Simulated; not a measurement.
## Single-point calculation, with input and output: Ge

Ge (I4₁/amd, 2 atoms in the cell), computed with DFT r2SCAN, scalar-relativistic, plane waves, PAW, no spin polarisation.

The structure derives from a Materials Project entry. It belongs to a series of runs on one base structure; here: strain +0.000 along x and y, -0.030 along z, atoms carried along.

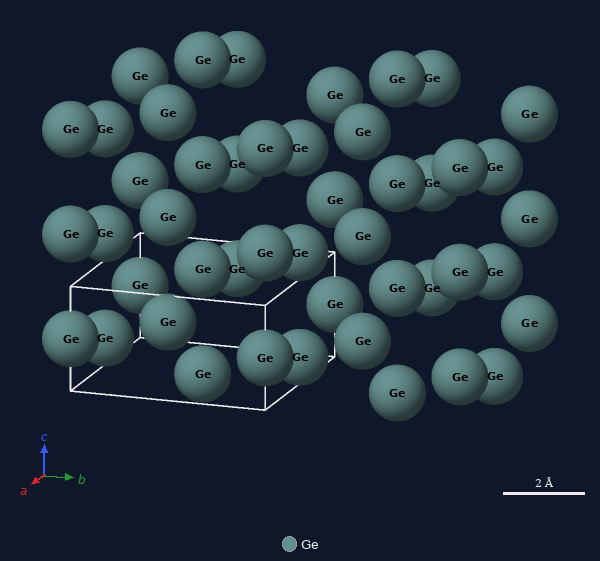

The input geometry (spheres-only view of the cell 2 times as large as that of the calculation, set on its symmetry axes, repeated 1 × 2 × 3, seen slightly off an axis). An atom can appear more than once, as a periodic image.

**Results in brief**

```csv
quantity,value
outcome,converged
space group (tolerance 0.01 Å),I4₁/amd (141)
electrons treated,28
free energy,−8605.0628 eV
Fermi energy,11.544 eV
gap on the k-point mesh,none (metallic)
pressure,3.29 GPa
largest force (length of the vector),under 0.001 eV/Å
hardware,"1 thread of Intel Xeon @ 2.50GHz (Skylake/Cascade Lake), 189 GiB of memory available, shared host"
wall time,97 s
peak memory,0.79 GiB
```

**Input**
```yaml
crystal:
  lattice:
    - [-2.574489719, 2.574489719, 1.3554902639]
    - [2.574489719, -2.574489719, 1.3554902639]
    - [2.574489719, 2.574489719, -1.3554902639]
  atoms:
    - { symbol: Ge, position: [0.25, 0.75, 0.5] }
    - { symbol: Ge, position: [0.5, 0.5, 0.0] }
basis:
  ecutwfc: 500
kpoints:
  mp_grid: { grid: [20, 20, 20] }
hamiltonian:
  xc: r2scan
scf:
  occupations: { method: gaussian, width: 0.15 }
output:
  forces: true
  stress: true
  eigenvalues: true
  write_density: true
  write_potential: true
  elf: true
  volumetric_format: npy
```

Run as:
```bash
dft run input.yaml --threads 1 --pin off --max-ram 2560MiB --backend cpu --events-out ev --progress --plain --runs-dir out
```

**What the program printed**
```
Engine: dft, x86_64-unknown-linux-gnu
Pseudopotentials: kind: paw
Pseudopotential: Ge, paw, valence charge 14, recommended cutoff 500 eV (meta_gga), Ge.paw
Functional definition: r2SCAN
  parameter k0 = 0.174
  parameter k1 = 0.065
  parameter a1 = 4.9479
  exchange = r2scan_x(k0 = k0, k1 = k1, a1 = a1)
  correlation = r2scan_c
Crystal: 2 atoms, lattice volume = 35.937 Å³
Basis set: ecut = 500 eV, 877 PW (Γ), exchange–correlation on 120×120×120 points (64 copies of the dense FFT grid, shifted against one another)
Bands: 18, of which v1, the nominal top of the filled ones, is band 14 counted from 1 (13 counted from 0)
Symmetry: 16 space group operations
Space group: I41/amd (ITA 141), of the structure as read, at distance tolerance 3.3e-5 Å
k-points: 641 of 8000
Non-local potential: Ge, projectors of the file, l = 0: 2, l = 1: 2, l = 2: 3, l = 3: 1
PAW form: soft (Blöchl's): semilocal exchange-correlation on the pseudo side does not see the compensation charge
PAW frozen core: Ge, regenerated for the run's functional (the file was generated under x = pbe(κ = 0.804, μ = 0.2195149727645171), c = pbe(β = 0.06672455060314922))
PAW one-centre angular grid: Ge, 590 points (default); XC on 160 Gauss nodes
Initial density: superposition of atomic densities (neutral atoms: chi_scale 0, normalization atom), corrected by the library's trained network
Initial wavefunctions: pseudopotential atomic-orbital guess
Functional: x = r2scan, c = r2scan; τ floored in thin density (d = 2e-4 eV/Å³)
SCF iter   1: F=—  HF=-8605.031258 eV  |F-HF|=—  |Δ(HF+E_count)|=         —  Δρ=7.07e-3  dr2=5.73e-3  dr2_τ=2.20e-3  ethr=1.77e-3  ⟨swp⟩=5.1  Hψ=47578  notcnv=0
preconditioner: auto → none  [metal: Δε(μ)=0.019 eV  Ē_g=24.709 eV  σ=0.150 eV  W_gap=0.07  n_scr=8 (ndim 8)  ℏωp=32.8 eV  f_vac=0.000  D(μ)=0.69/eV (n_scr^D=4)  sad-step TF]
SCF iter   2: F=—  HF=-8605.061765 eV  |F-HF|=—  |Δ(HF+E_count)|=   3.05e-2  Δρ=2.75e-3  dr2=1.26e-3  dr2_τ=2.24e-5  ethr=2.05e-5  ⟨swp⟩=2.0  Hψ=28076  notcnv=0  defer=65
SCF iter   3: F=—  HF=-8605.062583 eV  |F-HF|=—  |Δ(HF+E_count)|=   8.18e-4  Δρ=1.42e-3  dr2=3.40e-4  dr2_τ=5.02e-6  ethr=4.51e-6  ⟨swp⟩=1.8  Hψ=12566  notcnv=0  defer=65
SCF iter   4: F=—  HF=-8605.062832 eV  |F-HF|=—  |Δ(HF+E_count)|=   2.49e-4  Δρ=3.05e-5  dr2=1.72e-7  dr2_τ=1.43e-8  ethr=1.22e-6  ⟨swp⟩=2.0  Hψ=14057  notcnv=0  defer=65
SCF iter   5: F=—  HF=-8605.062832 eV  |F-HF|=—  |Δ(HF+E_count)|=   1.92e-7  Δρ=6.03e-6  dr2=7.76e-9  dr2_τ=1.19e-10  ethr=6.15e-10  ⟨swp⟩=2.0  Hψ=20536  notcnv=0  defer=65
SCF iter   6: F=-8605.062832 eV  HF=-8605.062832 eV  |F-HF|=9.86e-10  |Δ(HF+E_count)|=   2.33e-8  Δρ=1.16e-6  dr2=3.47e-10  dr2_τ=3.50e-12  ethr=2.77e-11  ⟨swp⟩=5.2  Hψ=57208  notcnv=0
SCF 1 converged in 6 iterations: F = -8605.062832 eV  dr2 = 3.47e-10
  greatest PAW one-centre occupation: 0.998 electrons in one spin orbital (limit 2), on the Ge atom at site 1 (counted from 0), in its partial waves of l = 2
SCF converged after 6 iterations
Free energy (F): -8605.062832 eV
Harris-Foulkes:  -8605.062832 eV  (|F-HF|=9.86e-10)
Internal energy: -8605.055153 eV  (E = F + TS)
E sigma→0 (E₀):  -8605.058993 eV
Entropy (-TS):   -0.007678 eV (-3.839 meV/atom)
Fermi energy:    11.544301 eV
--- Per-component energies (eV) ---
  E_band       = -228.314160
  E_kinetic    = 222.240384
  E_local      = -4244.307099  (includes V_loc(G=0)·N_el)
  E_nonlocal   = 836.341789
  E_hartree    = 1865.081816
  E_xc         = -138.830789
  E_vxc        = -136.903728  (∫ρ·V_xc dr)
  E_paw        = -4064.205680  (= ΣΔE_a)
  E_vpaw       = -643.635021  (= ΣTr[D̂ρ^β])
  E_aug_tail   = 0.000028  (compensation charges beyond the density's cutoff)
  E_vtau       = 7.786139  (kinetic-family band-sum trace: ∫τ·v_τ [+ j·A + Jᵃ·Aᵃ] dr)
  E_ewald      = -3079.204070
  E_core_change = -2.171532  (= ΣΔE_core)
  E_smearing   = -0.007678  (= −TS)
  E_closure    = 0.000000  (closes the sum)
  Σ components = -8605.062832   (vs F -8605.062832, Δ=0.00e0)
--- Forces (eV/Å), atoms counted from 1 ---
  atom   1  Ge     0.00000000     0.00000000     0.00000000
  atom   2  Ge    -0.00000000    -0.00000000     0.00000000
  max |Σ_I F_I| component: 1.39e-17 eV/Å
--- Stress (GPa, compression-positive) ---
        1.965050      -0.000000       0.000000
       -0.000000       1.965050       0.000000
       -0.000000      -0.000000       5.949674
  P = ⅓ Tr σ = 3.2933 GPa (32.933 kbar)
--- Band table (eV; the first three rows and the last of 641) ---
  k-point 0: bands = ["-13.9063", "-13.8790", "-13.8461", "-13.8208", "-13.6903", "-13.6903", "-13.6854", "-13.6854", "-13.6264", "-13.5563", "-2.6657", "7.1358", "8.7709", "8.7709", "15.1053", "19.4369", "19.4369", "20.9492"]
  k-point 1: bands = ["-13.9048", "-13.8792", "-13.8468", "-13.8195", "-13.6909", "-13.6897", "-13.6851", "-13.6849", "-13.6274", "-13.5579", "-2.6366", "6.7914", "8.8032", "9.0536", "15.2498", "19.0466", "19.2680", "21.1240"]
  k-point 2: bands = ["-13.9001", "-13.8797", "-13.8487", "-13.8154", "-13.6929", "-13.6882", "-13.6843", "-13.6835", "-13.6300", "-13.5627", "-2.5494", "6.0901", "8.9001", "9.5768", "15.6762", "18.2621", "18.8192", "21.1744"]
  k-point 640: bands = ["-13.8817", "-13.8817", "-13.7311", "-13.7311", "-13.7054", "-13.7054", "-13.6879", "-13.6879", "-13.6824", "-13.6824", "1.9918", "1.9918", "5.1431", "5.1431", "18.9876", "18.9876", "23.0973", "23.0973"]
```

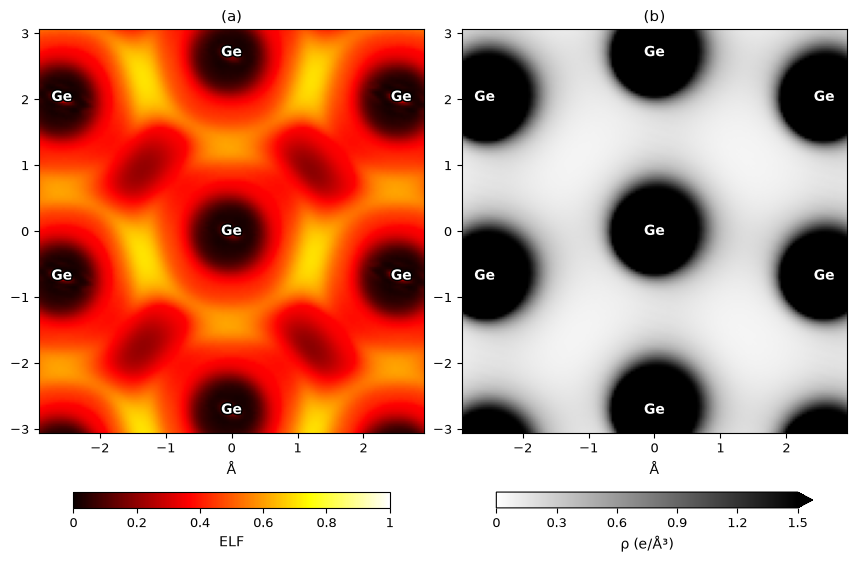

(a) electron localisation function; (b) valence electron density on the (100) plane of the conventional cell. The section cuts through Ge sites. Ge–Ge (2.66 Å): ρ at the midpoint is about 0.35 e/Å³; the ELF peaks at about 0.65 between the atoms. Away from the nuclei the density in this plane falls to 0.13 e/Å³ at its lowest. Core electrons are frozen (PAW), so the fields are smoothed inside the atomic spheres.

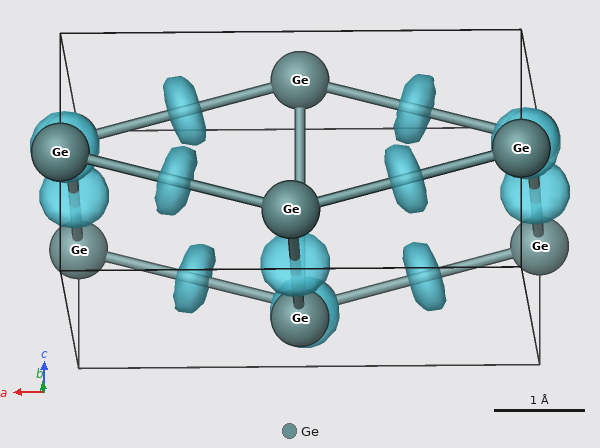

Isosurface of the ELF at 0.6 (cyan), seen at an oblique angle. Core shells and regions of very low density are left out. Sticks mark near contacts. The outline is the cell set on symmetry axes. Profiles from the grid: Ge–Ge (2.66 Å): the ELF peaks at about 0.65 between the atoms. Ge–Ge (2.71 Å): the ELF is about 0.55 at the midpoint (nearly free electrons, as in a simple metal).

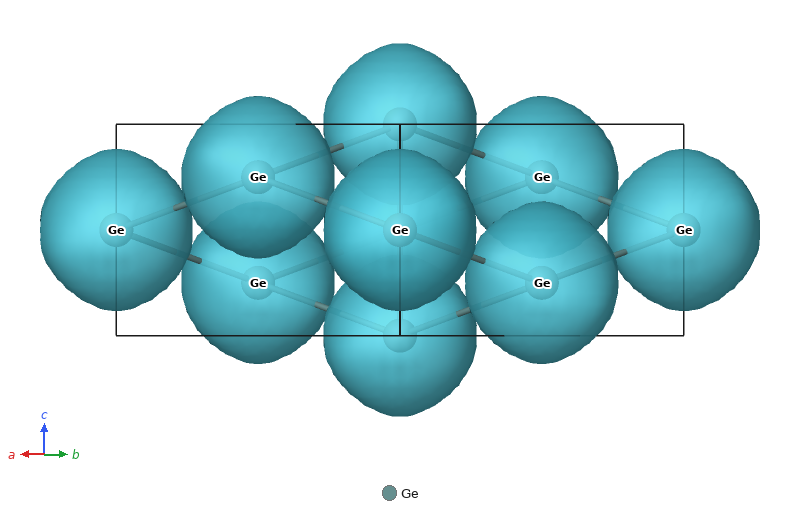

Isosurface of the valence electron density at 0.4 e/Å³ (cyan), seen along [110]. Sticks mark near contacts. The outline is the cell set on symmetry axes. At this value the density breaks into separate islands; it holds about 80 % of the electrons treated as valence (semicore included). It is pinched off along the Ge–Ge (2.66 Å) and Ge–Ge (2.71 Å) contacts. On the grid the lowest density along these lines, outside the cores, is 0.35 e/Å³ (Ge–Ge, 2.66 Å) and 0.3 e/Å³ (Ge–Ge, 2.71 Å).
